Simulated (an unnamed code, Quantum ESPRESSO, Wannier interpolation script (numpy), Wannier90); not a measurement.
**Turning the moments of Fe**

Aim: see how the Hall vector of Fe follows the direction of the moments.

Main program and level: unnamed code; PBEsol, plane waves, spinors with spin–orbit coupling; Wannier interpolation.

### Step 1. The structure

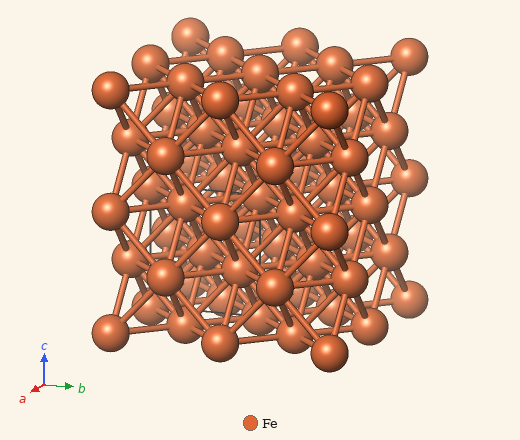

The cell as given, slightly off an axis (iron orange). 2×2×2 cells are drawn. This picture shows the conventional cell, with its axes. Some periodic images of atoms are drawn too.

The cell is taken from the Materials Project. This is not the structure that the element takes at ambient conditions.

### Step 2. Self-consistent run, the unnamed code

Anomalous and spin Hall currents need spin–orbit coupling here, so the states are spinors from the start. The run fixes the density and the energy scale for the windows of the Wannier step. With the coupling on, the direction of the moments lowers the symmetry and decides which components may be finite. A path through the zone is solved too, as a test for the model.

Starting order: parallel moments, majority spin along (0.00, 0.00, 1.00).

Input file input.yaml:

```yaml
crystal:
  lattice:
    - [1.7000753688, -1.7262356591, 0.0]
    - [1.7000753688, 1.7262356591, 0.0]
    - [0.0, 0.0, 3.7097032485]
  atoms:
    - { symbol: Fe, position: [0.5, 0.5, 0.5], spin: 2.8, spin_axis: [0.0, 0.0, 1.0] }
    - { symbol: Fe, position: [0.0, 0.0, 0.0], spin: 2.8, spin_axis: [0.0, 0.0, 1.0] }
kpoints:
  mp_grid: { grid: [9, 9, 6] }
  band_path:
    path:
      - [0.0, 0.0, 0.0]
      - [-0.5, 0.5, 0.0]
      - [-0.2824614287, 0.7175385713, 0.0]
      - [0.2824614287, 0.2824614287, 1.0]
      - [0.0, 0.0, 1.0]
      - [-0.2912211874, 0.2912211874, 1.0]
    npoints: 15
scf:
  occupations: { method: fermi_dirac, width: 0.05 }
  n_extra_bands: 22
  max_iter: 120
hamiltonian:
  xc: pbesol
  pseudopotentials: { kind: nc_fr }
magnetization:
  noncollinear: true
  spin_orbit: true
basis:
  ecutwfc: 980.0
output:
  write_bands: true
  eigenvalues: true
checkpoint:
  write: ck
```

Launch:

```
> dft run input.yaml --threads 2 --pin off --max-ram 6144MiB --backend cpu --events-out ev --progress --plain --runs-dir out
```

Numbers of over 12 decimals in the logs are rounded to 6 here.

Log:

```text
Warning: basis.ecutwfc = 980 eV is below the records' recommended 1224.512381 eV, and the density's cutoff is lower with it unless basis.ecutrho_ratio is high enough to keep the records' density cutoff: compare with a run at a higher cutoff
scf.n_extra_bands = 22 over 32 filled bands (N_el = 32.0): the run solves 54 bands
Engine: dft, aarch64-unknown-linux-gnu
Pseudopotentials: kind: nc_fr
[...]
k-point 0: bands = [... 28 lower, 19.0746, 19.4530, 19.4685, 19.5736, 19.6268, 20.5313, 20.9323, 21.2087, ... 18 higher]
  k-point 1: bands = [... 28 lower, 19.0235, 19.2557, 19.3641, 19.6166, 19.7127, 19.7635, 20.3392, 20.3671, ... 18 higher]
  k-point 2: bands = [... 28 lower, 18.5735, 18.7707, 18.8626, 18.9064, 19.3378, 19.8351, 20.0163, 20.1399, ... 18 higher]
  k-point 99: bands = [... 28 lower, 18.2197, 18.2197, 19.8108, 19.8108, 20.6537, 20.6537, 22.0918, 22.0918, ... 18 higher]
[key lines of the parts left out:]
SCF converged after 14 iterations
Magnetization: |M| = 4.6314 μB,  M = (-0.0000, +0.0000, +4.6314) μB
Free energy (F): -6813.183684 eV
Fermi energy:    19.470360 eV
```

Run time: 1.7 min. Hardware: 2 threads of Arm Neoverse V1, shared host; peak memory 0.68 GiB; 3.4 min of CPU time.

This step gave:

```
Fermi energy  : 19.47 eV
magnetization : 4.631 μB
```

The run ends ferromagnetic, in the typed pattern.

The cutoff lies under the one recommended for these potentials, to save time; total energies need not be converged at it.

### Step 3. Wannier functions

The dense sums are done on a tight-binding model made from this coarse mesh. The frozen window covers the Fermi energy, where the model has to be best; the outer window reaches high to give the trial orbitals states to project on.

Trial orbitals: Fe 4s, Fe 4p and Fe 3d (36 spinor functions). The windows are counted from the Fermi energy of the run before: outer to 48.0 eV above it, frozen to 3.0 eV.

input.yaml, the sections that differ from step 2:

```yaml
kpoints:
  mp_grid: { grid: [9, 9, 6] }
checkpoint:
  read: ck
  post_process_only: true
output:
  wannier:
    kmesh: [6, 6, 4]
    projections:
      - { species: Fe, l: s, shell: 4 }
      - { species: Fe, l: p, shell: 4 }
      - { species: Fe, l: d, shell: 3 }
    seedname: w
    disentanglement:
      window: [10.41, 67.47]
      frozen_window: [10.41, 22.47]
      conv_tol: 1.0e-07
      mix: 0.5
    minimise: true
    conv_tol: 1.0e-05
    max_iter: 1500
    write_tb: true
    ahc: { kmesh: [18, 18, 12], sigma_tolerance_s_per_cm: 10.0 }
# crystal, scf, hamiltonian, magnetization, basis: as in step 2
```

Log:

```text
[...]
Fe: the file doesn't list 4p, so it is added from the neutral free atom
[...]
Crystal: 2 atoms, lattice volume = 21.774 Å³
Basis set: ecut = 980 eV, 1515 PW (Γ)
Bands: 54, of which v1, the nominal top of the filled ones, is band 32 counted from 1 (31 counted from 0)
Symmetry: 8 space group operations + 8 with time reversal
[...]
k-points: 100 of 486 (time reversal used)
[...]
WARN: <dir> 6712 periodic images of 6712 elements of H(R) lie 4.88e-4 to 1.95e-3 Å beyond their element's nearest image, near the 9.77e-4 Å window within which an element is shared among its images; whether they share it moves the interpolated H(k) by 6.0e-2 eV (Frobenius norm, root mean square over the Brillouin zone); at the model's own mesh points H(k) does not change
[key lines of the parts left out:]
Magnetization: |M| = 4.6314 μB,  M = (-0.0000, -0.0000, +4.6314) μB
Free energy (F): -6813.183684 eV
Fermi energy:    19.470360 eV
```

The job ended after 13 min (2 threads; peak memory 1.7 GiB).

Read from the output:

```yaml
gauge_invariant_spread: 21.24 Å²
total_spread: 27.17 Å²
line_searches_of_the_spread: 61
subspace_iterations: 87
mean_miss_of_frozen_states_between_mesh_points: 0.004553 eV
```

The run warns that some states missed the solver's threshold; the test on the path below shows whether that reached the model.

### Step 4. Sums over the zone

The Berry curvature peaks sharply where spin–orbit coupling splits states near the Fermi energy, so the sum is repeated on finer meshes, and a temperature smooths the occupation step.

A script picks the subspace from the projections, lowers the spread by a short descent, and takes spin and orbital operators from the orthonormalised projections. Pairs of states closer than 0.02 eV are damped in the spin and orbital sums (the key broadening serves the optics alone). Meshes are rounded to multiples of the Wannier mesh, and the results are averaged over the point group, which imposes its zeros and equalities. The tops of the windows are set anew from the energies on the Wannier mesh. The key l_leaves_out drops the listed p shells from the orbital operator. Vectors are given as (σ_yz, σ_zx, σ_xy). The axis is that of the majority spin, which the programs print as a positive magnetization (up less down electrons); the magnetic moment of electrons points against their spin, so papers that count along it give the other sign.

Input file berry.in:

```
seed = w
model = projections
fermi_energy = 19.47036
temperature = 300
threads = 2
electrons = 16
moments = -0.000 0.000 2.300  0.000 0.000 2.301
meshes = 18 18 12  36 36 24  54 54 36
reduce_mesh = true
outer_window = 10.41 67.07
frozen_window = 10.41 22.47
subspace_iterations = 15
spread_steps = 150
start = atomic
l_leaves_out = 3 4  # p shells of the metals
broadening = 0.1
plane = -0.5 -0.0 -0.5  1 0 0  0 0 1
plane_points = 61
node_window = 0.2
node_mesh = 14
tight_binding_limit = true
bands_file = bands.tsv
path = 0 0 0  -0.5 0.5 0  -0.28246143 0.71753857 0  0.28246143 0.28246143 1  0 0 1  -0.29122119 0.29122119 1
check_window = 1.5
```

Launch:

```
> python berry.py berry.in
```

Log:

```text
Wannier interpolation of Berry-phase quantities

 bands 86, functions 36, k-points 144 (6 6 4), neighbours 8
 states in the outer window: 52 to 69; frozen: 20 to 24
 subspace: Omega_I = 21.4343 A^2 after 15 iterations; least singular value of the projections 6.04e-02; spread descent 19 steps; share on the trial orbitals 0.9907
 total spread 34.9535 A^2
   n      centre (A)                     spread (A^2)
   1    1.7001    0.0000    1.8549     1.3959
   2    1.7001    0.0000    1.8549     1.4285
   3    0.0000    0.0000    0.0000     1.3959
   4    0.0000    0.0000    0.0000     1.4285
   5    1.7001    0.0000    1.8549     1.6123
   6    1.7001    0.0000    1.8549     1.6752
[...]
sums are averaged over 8 operations of the point group (4 with time reversal)
 Fermi level of the model for 16 electrons at 300 K: 19.4647 eV (-6 meV from the typed one)

 bands on the path within 1.5 eV of the Fermi level: miss against the run's own, r.m.s. 14.4 meV, largest 136 meV (1303 levels)
 model ready after 19 s

 anomalous Hall conductivity at the Fermi level (S/cm)
   mesh            T = 0: yz          zx          xy    |  T: yz          zx          xy       seconds   points summed
   18   18   12          0.0         0.0     -1223.7  |         0.0         0.0     -1336.9       6.0      3888
   36   36   24          0.0         0.0     -1363.4  |         0.0         0.0     -1479.5      11.1      7488
   54   54   36          0.0         0.0     -1352.9  |         0.0         0.0     -1468.6      26.8     18000
 mesh 18 18 12: spin Hall z:xy x:yz y:zx    -234.1    1415.3     790.5; orbital    2115.2    1690.7    2512.5; Nernst   0.000   0.000  -5.626
 mesh 36 36 24: spin Hall z:xy x:yz y:zx    -288.9    2023.8     441.8; orbital    2116.3    1667.5    2503.0; Nernst   0.000   0.000  -4.118
 mesh 54 54 36: spin Hall z:xy x:yz y:zx    -258.9    1775.6     534.9; orbital    2152.9    1607.9    2502.7; Nernst   0.000   0.000  -3.314
 without the off-diagonal position elements, mesh 36 36 24, at T:         0.0         0.0     -1474.8
 largest part removed by the averaging on the shifted mesh 18 18 12 (noise of model and mesh): ahc 25, shc 394, ohc 98

 at the Fermi level, T = 300 K: states below 15.995, density of states 2.292 /eV a cell
 anomalous Nernst conductivity yz zx xy (A/(m K)):     0.000     0.000    -3.314
 plasma energies xx yy zz (eV):    6.415    6.488    6.151
 spin moment of the model (muB):    0.000    0.000    4.624
 orbital moment about the atoms (muB):   0.0000   0.0000   0.1243
 spin Hall conductivity ((hbar/e) S/cm); rows current, columns field
   x         0.0        0.0        0.0
             0.0        0.0     1775.6
             0.0     -558.9        0.0
   y         0.0        0.0    -1469.1
             0.0        0.0        0.0
           534.9        0.0        0.0
   z         0.0     -258.9        0.0
           248.0        0.0        0.0
             0.0        0.0        0.0
 orbital (atom-centred) Hall conductivity ((hbar/e) S/cm); rows current, columns field
   x         0.0        0.0        0.0
             0.0        0.0     1607.9
             0.0    -2493.9        0.0
   y         0.0        0.0    -1691.2
             0.0        0.0        0.0
          2502.7        0.0        0.0
   z         0.0     2152.9        0.0
         -2252.5        0.0        0.0
             0.0        0.0        0.0
[...]
curvature map on 61 x 61 points: largest |Omega| x y z (A^2)       49.8       48.6      258.3

 touching points of neighbouring bands within 0.2 eV: 40 found (6 s; the search isn't exhaustive)
    k (fractional)              lower band  E-EF (eV)  Chern number
  -0.3191   0.4894  -0.5000       15      -0.024 line or unresolved
   0.4894  -0.3191  -0.5000       15      -0.024 line or unresolved
  -0.4895   0.3167  -0.5000       15      -0.030 line or unresolved
   0.3167  -0.4895  -0.5000       15      -0.030 line or unresolved
   0.0137  -0.4883  -0.4203       15      -0.137 line or unresolved
  -0.4883   0.0137  -0.4203       15      -0.137 line or unresolved
  -0.4178   0.3772  -0.2768       15       0.051 line or unresolved
   0.3772  -0.4178  -0.2768       15       0.051 line or unresolved
   0.0049  -0.4880   0.4585       15      -0.007 line or unresolved
  -0.4880   0.0049   0.4585       15      -0.007 line or unresolved
  -0.4855  -0.0010  -0.4916       16       0.039 line or unresolved
  -0.0010  -0.4855  -0.4916       16       0.039 line or unresolved
  -0.4287  -0.3469  -0.0545       13      -0.192 line or unresolved
  -0.3469  -0.4287  -0.0545       13      -0.192 line or unresolved
   0.3675   0.2260   0.0000       16       0.022 line or unresolved
   0.2260   0.3675   0.0000       16       0.022 line or unresolved
   0.3692  -0.4919   0.1749       13       0.100 line or unresolved
  -0.4919   0.3692   0.1749       13       0.100 line or unresolved
   0.4758  -0.0136   0.5000       15      -0.009 line or unresolved
  -0.0136   0.4758  -0.5000       15      -0.009 line or unresolved
   0.0871   0.0655  -0.0527       15      -0.028 line or unresolved
  -0.1353  -0.1998   0.0863       16      -0.116 line or unresolved
  -0.1998  -0.1353   0.0863       16      -0.116 line or unresolved
   0.3736  -0.4944  -0.1867       13       0.125 line or unresolved
  -0.4944   0.3736  -0.1867       13       0.125 line or unresolved
  -0.1333  -0.0624   0.0042       17       0.197 line or unresolved
  -0.0624  -0.1333   0.0042       17       0.197 line or unresolved
   0.4238   0.4512  -0.2879       13       0.035 line or unresolved
   0.0768   0.0779   0.1630       17       0.185 line or unresolved
   0.0910  -0.1319   0.1541       16      -0.107 line or unresolved
  -0.1319   0.0910   0.1541       16      -0.107 line or unresolved
   0.0098  -0.0506   0.0828       15       0.014 line or unresolved
  -0.0506   0.0098   0.0828       15       0.014 line or unresolved
   0.4424   0.4388   0.2920       13       0.023 line or unresolved
  -0.2047   0.1504   0.0906       16      -0.043 line or unresolved
   0.1504  -0.2047   0.0906       16      -0.043 line or unresolved
   0.1474   0.0184   0.1509       16      -0.105 line or unresolved
   0.0184   0.1474   0.1509       16      -0.105 line or unresolved
   0.0840  -0.1319   0.0000       16       0.049 line or unresolved
  -0.1319   0.0840   0.0000       16       0.049 line or unresolved

 done after 83 s
```

Wall time 83 s (2 threads); peak memory 0.69 GiB.

The model follows the run's bands within 1.5 eV of the Fermi energy to 14 meV r.m.s. and 136 meV at worst, inside the 50 and 400 meV that were set as limits.

On the meshes from coarse to fine the Hall conductivity along the spin axis at 300 K reads -1337, -1480 and -1469 S/cm. The last step changes it by under 1 %, so at the Fermi energy the sum has settled for this model.

On the meshes from coarse to fine the spin Hall component z:xy at 300 K reads -234, -289 and -259 (hbar/e) S/cm. The last step changes it by about 12 %, so the sum is not converged.

T = 300 K, mesh [54, 54, 36]. Table of anomalous Hall conductivity, xy by shift of the Fermi energy, zero at the neutral filling:

```
shift of the Fermi energy (eV)  anomalous Hall conductivity, xy (S/cm)
                          -1.4                                    -130
                          -1.2                                    10.7
                          -1.0                                    -610
                          -0.8                                    -518
                          -0.6                                   -1317
                          -0.4                                    -918
                          -0.2                                   -1187
                           0.0                                   -1469
                           0.2                                    -961
                           0.4                                    -782
                           0.6                                    -594
                           0.8                                    -442
                           1.0                                    -275
                           1.2                                    -205
                           1.4                                    -606
```

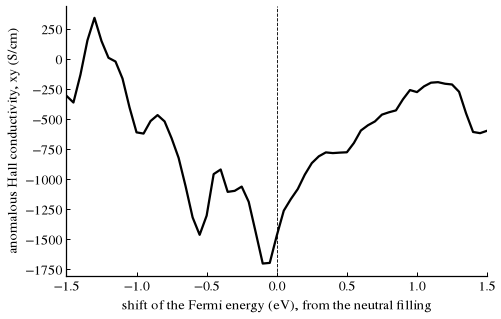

Anomalous Hall conductivity, xy, plotted against shift of the Fermi energy.

T = 300 K, mesh [54, 54, 36]. The spin Hall conductivity, z:xy by shift of the Fermi energy, zero at the neutral filling:

```
shift of the Fermi energy (eV)  spin Hall conductivity, z:xy ((hbar/e) S/cm)
                         -1.50                                          -246
                         -1.25                                          -367
                         -1.00                                            22
                         -0.75                                           156
                         -0.50                                           276
                         -0.25                                           403
                          0.00                                          -259
                          0.25                                          -250
                          0.50                                          -191
                          0.75                                          -113
                          1.00                                         -92.4
                          1.25                                         -64.7
                          1.50                                          -226
```

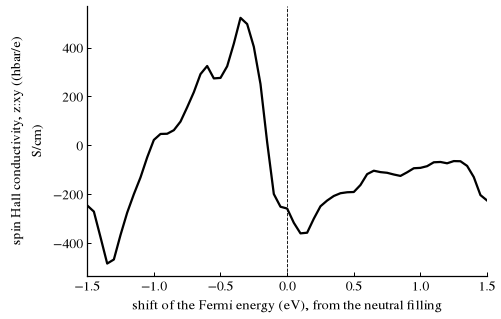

Spin Hall conductivity, z:xy, plotted against shift of the Fermi energy.

### Step 5. The state with spin–orbit coupling, the unnamed code

The moments are set along another axis, and the chain is run anew.

Starting order: parallel moments, majority spin along (1.00, 0.00, 0.00).

input.yaml, the sections that differ from step 3:

```yaml
crystal:
  lattice:
    - [1.7000753688, -1.7262356591, 0.0]
    - [1.7000753688, 1.7262356591, 0.0]
    - [0.0, 0.0, 3.7097032485]
  atoms:
    - { symbol: Fe, position: [0.5, 0.5, 0.5], spin: 2.8, spin_axis: [1.0, 0.0, 0.0] }
    - { symbol: Fe, position: [0.0, 0.0, 0.0], spin: 2.8, spin_axis: [1.0, 0.0, 0.0] }
kpoints:
  mp_grid: { grid: [9, 9, 6] }
  band_path:
    path:
      - [0.0, 0.0, 0.0]
      - [-0.5, 0.5, 0.0]
      - [-0.2824614287, 0.7175385713, 0.0]
      - [0.2824614287, 0.2824614287, 1.0]
      - [0.0, 0.0, 1.0]
      - [-0.2912211874, 0.2912211874, 1.0]
    npoints: 15
output:
  write_bands: true
  eigenvalues: true
checkpoint:
  write: ck
# scf, hamiltonian, magnetization, basis: as in step 3
```

Launch:

```
> dft run input.yaml --threads 2 --pin off --max-ram 6144MiB --backend cpu --events-out ev --progress --plain --runs-dir out
```

Log:

```text
[...]
Crystal: 2 atoms, lattice volume = 21.774 Å³
Basis set: ecut = 980 eV, 1515 PW (Γ)
Bands: 54, of which v1, the nominal top of the filled ones, is band 32 counted from 1 (31 counted from 0)
Symmetry: 8 space group operations + 8 with time reversal
[...]
k-points: 100 of 486 (time reversal used)
[...]
k-point 0: bands = [... 28 lower, 19.0713, 19.4690, 19.4737, 19.5613, 19.6158, 20.5327, 20.9326, 21.2088, ... 18 higher]
  k-point 1: bands = [... 28 lower, 19.0187, 19.2744, 19.3496, 19.6224, 19.7152, 19.7504, 20.3422, 20.3658, ... 18 higher]
  k-point 2: bands = [... 28 lower, 18.5778, 18.7883, 18.8405, 18.9166, 19.3333, 19.8248, 20.0240, 20.1380, ... 18 higher]
  k-point 99: bands = [... 28 lower, 18.2185, 18.2185, 19.8105, 19.8105, 20.6532, 20.6532, 22.0900, 22.0900, ... 18 higher]
[key lines of the parts left out:]
SCF converged after 15 iterations
Magnetization: |M| = 4.6291 μB,  M = (+4.6291, -0.0000, -0.0000) μB
Free energy (F): -6813.183899 eV
Fermi energy:    19.470291 eV
```

Wall time 100 s (2 threads); peak memory 0.68 GiB; 3.3 min of CPU time.

Numbers from this step:

* Fermi energy: 19.47 eV
* magnetization: 4.629 μB

The run ends ferromagnetic, in the typed pattern.

(Part 1 of 2 ends here.)

[Logs and program files are shortened in this print: banners, set-up blocks, solver, clock and traceback lines can be left out without a mark of their own.]

[Logs are printed without paths, hosts, clocks, repeated set-up lines and the standing remarks that a program may print on its own settings, such as how far it seeks lower states.]

[Hosts, paths, dates, database ids (printed as entryN), source tags and the programs' standing remarks are cut or masked in the printed files.]

[Where a cell is said to come from a database of computed structures, the database is the Materials Project.]

[Lattice constants of own cells that a recipe calls measured were typed without a cited source.]

[This study's Quantum ESPRESSO runs used version 7.5.]
